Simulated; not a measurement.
**CH₂BFOS: inputs that go wrong**

Aim: try 3 inputs for CH₂BFOS as typed, read how each ends, and find what has to change.

The runs use an electronic-structure code, Gaussian basis; the settings change from run to run.

### 1 The geometry

The geometry comes from an earlier relaxation with PBE0-D4/def2-TZVP; it is a stationary point, not always the lowest conformer.

7 atoms, charge 0, spin multiplicity 1.

Atoms are counted from 1 here; the program's logs count them from 0.

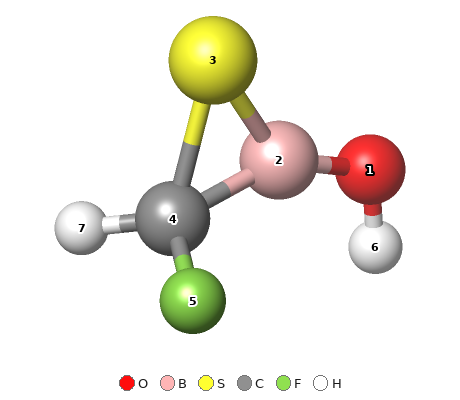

The structure; oxygen red, boron pink, sulfur yellow, carbon grey, fluorine green, hydrogen white; atoms are numbered from 1 in the order of the file.

### 2 Input 1

in.yaml

```yaml
crystal:
  periodic: [false, false, false]
  atoms:
    - {symbol: O, position_ang: [-1.123122, 0.224304, 1.441163]}
    - {symbol: B, position_ang: [-0.252800, -0.245009, 0.540003]}
    - {symbol: S, position_ang: [0.885777, -1.551017, 0.263891]}
    - {symbol: C, position_ang: [0.490053, -0.070063, -0.791054]}
    - {symbol: F, position_ang: [1.485853, 0.857361, -0.905081]}
    - {symbol: H, position_ang: [-1.541972, 1.049602, 1.182127]}
    - {symbol: H, position_ang: [0.117412, -0.333278, -1.776850]}
basis:
  gaussian: {orbitals: x2c-TZVPPall}
total_charge: 1
magnetization: {spin_polarized: true, initial_magnetization: 1}
hamiltonian: {xc: {name: wB97X}, pseudopotentials: {relativity: scalar}}
scf: {max_iter: 3}
output: {forces: true}
```

Run with:

```sh
dft run in.yaml --threads 2 --pin off --events-out ev --progress --plain --max-ram 4352MiB
```

The program printed:

```text
Error: invalid value for `basis.gaussian`: such a run doesn't read scf.max_iter; remove what it names
```

It took 0.05 s on 2 threads of Arm Neoverse V1, shared host.

**Diagnosis.** Refused before any calculation. The input holds a key that doesn't belong there. It also asks for charge 1 and multiplicity 2, another species or state than the molecule above. Fix: remove the key, or spell it as the input reference has it.

### 3 Input 2

in.yaml

```yaml
crystal:
  periodic: [false, false, false]
  atoms:
    - {symbol: O, position_ang: [-1.123122, 0.224304, 1.441163]}
    - {symbol: B, position_ang: [-0.252800, -0.245009, 0.540003]}
    - {symbol: S, position_ang: [0.885777, -1.551017, 0.263891]}
    - {symbol: C, position_ang: [0.490053, -0.070063, -0.791054]}
    - {symbol: F, position_ang: [1.485853, 0.857361, -0.905081]}
    - {symbol: H, position_ang: [-1.541972, 1.049602, 1.182127]}
    - {symbol: H, position_ang: [0.117412, -0.333278, -1.776850]}
basis:
  gaussian: {orbitals: cc-pVTZ-PP}
magnetization: {spin_polarized: true, initial_magnetization: 0}
hamiltonian: {xc: {name: BLYP}, dispersion: d3bj, pseudopotentials: {relativity: none}}
accuracy: high
```

Launched as before.

The program printed:

```text
Functional definition: BLYP
  name "BLYP"
  cite "Becke, Phys. Rev. A 38, 3098 (1988) doi:10.1103/PhysRevA.38.3098"
  cite "Lee, Yang & Parr, Phys. Rev. B 37, 785 (1988) doi:10.1103/PhysRevB.37.785"
  parameter beta = 0.0042
  parameter a = 0.04918
  parameter b = 0.132
  parameter c = 0.2533
  parameter d = 0.349
  exchange = b88_x(beta = beta)
  correlation = lyp_c(a = a, b = b, c = c, d = d)
Error: <dir> the basis set cc-pVTZ-PP has no functions for O
```

Run time: 0.05 s. Hardware: 2 threads of Arm Neoverse V1, shared host.

Diagnosis: Refused before any calculation. The basis set is misnamed or doesn't suit the job. Cure: name an orbital basis set that the library holds for every element here.

### 4 Input 3

in.yaml

```yaml
crystal:
  periodic: [false, false, false]
  atoms:
    - {symbol: O, position_ang: [-1.123122, 0.224304, 1.441163]}
    - {symbol: B, position_ang: [-0.252800, -0.245009, 0.540003]}
    - {symbol: S, position_ang: [0.885777, -1.551017, 0.263891]}
    - {symbol: C, position_ang: [0.490053, -0.070063, -0.791054]}
    - {symbol: F, position_ang: [1.485853, 0.857361, -0.905081]}
    - {symbol: H, position_ang: [-1.541972, 1.049602, 1.182127]}
    - {symbol: H, position_ang: [0.117412, -0.333278, -1.776850]}
basis:
  gaussian: {orbitals: def2-TZVP}
magnetization: {spin_polarized: true, initial_magnetization: 1}
hamiltonian: {xc: {name: B97}}
output: {forces: true}
```

The command is unchanged.

The program printed:

```text
Error: a molecule whose nuclei and cores have a total charge of 46 cannot have a net charge of 0 together with 1 unpaired electrons
```

Wall time 0.05 s (2 threads of Arm Neoverse V1, shared host).

**Diagnosis.** The program refused the input. The number of unpaired electrons doesn't fit the electron count. To mend it, make charge and initial_magnetization agree: an even electron count takes an even number of unpaired electrons.

### 5 Summary

```
input               level    ended                                                            cause    time
    1  wB97X/x2c-TZVPPall  refused                  the input holds a key that doesn't belong there  0.05 s
    2     BLYP/cc-pVTZ-PP  refused                the basis set is misnamed or doesn't suit the job  0.05 s
    3       B97/def2-TZVP  refused  the number of unpaired electrons doesn't fit the electron count  0.05 s
```

3 refused. A refusal costs no computing time.
